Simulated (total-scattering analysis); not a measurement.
# Glassy 29SiO₂–37Al₂O₃–33Nd₂O₃ (mol %): neighbours and angles

Glassy 29SiO₂–37Al₂O₃–33Nd₂O₃ (mol %) at 300 K, in a periodic box of 2400 atoms; classical molecular dynamics, Morse and Coulomb pair potential with partial charges (Pedone, Malavasi, Menziani, Cormack and Segre, J. Phys. Chem. B 110, 11780 (2006)). The density is 4.70 g/cm³. All curves are averages over 8.0 ps. How it was made: 2400 atoms placed at random at 4.47 g/cm³, melted at 3500 K for 8 ps, cooled at 200 K/ps. So fast a quench leaves no time for crystals.

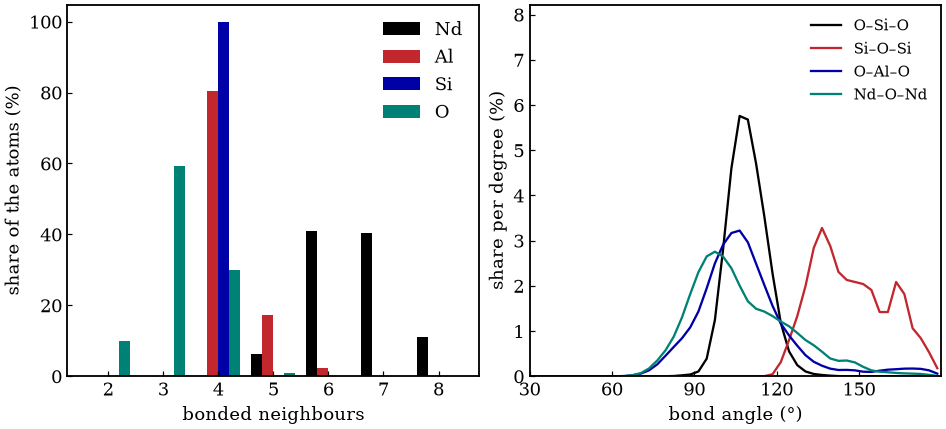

Two atoms count as bonded up to 2.04 Å for Si–O, 2.42 Å for Al–O and 3.18 Å for Nd–O, each the first minimum of its pair function. Nd atoms have six or seven neighbours about equally often (41 and 40 %; 6.59 on average). 80 % of the Al atoms have four neighbours (4.22 on average). Nearly all Si atoms have four neighbours. The O–Si–O angle is most often about 108°, near the 109.5° in a regular tetrahedron. The Si–O–Si angle has maxima near 137° and 164°. The O–Al–O angle is most often about 106°, near the 109.5° in a regular tetrahedron. By bridging oxygens the silicon atoms divide into 13 % Q¹, 31 % Q², 33 % Q³ and 22 % Q⁴, the groups that ²⁹Si NMR tells apart. Of the rings in the network, those of four are the most common (25 %).

Values given without a source come from calculations.

The run (LAMMPS, dynamics of 19626 steps in all, Nd181Al203Si80O736, 2400 atoms) took 3 min on 1 thread of Arm Neoverse V2, shared host.
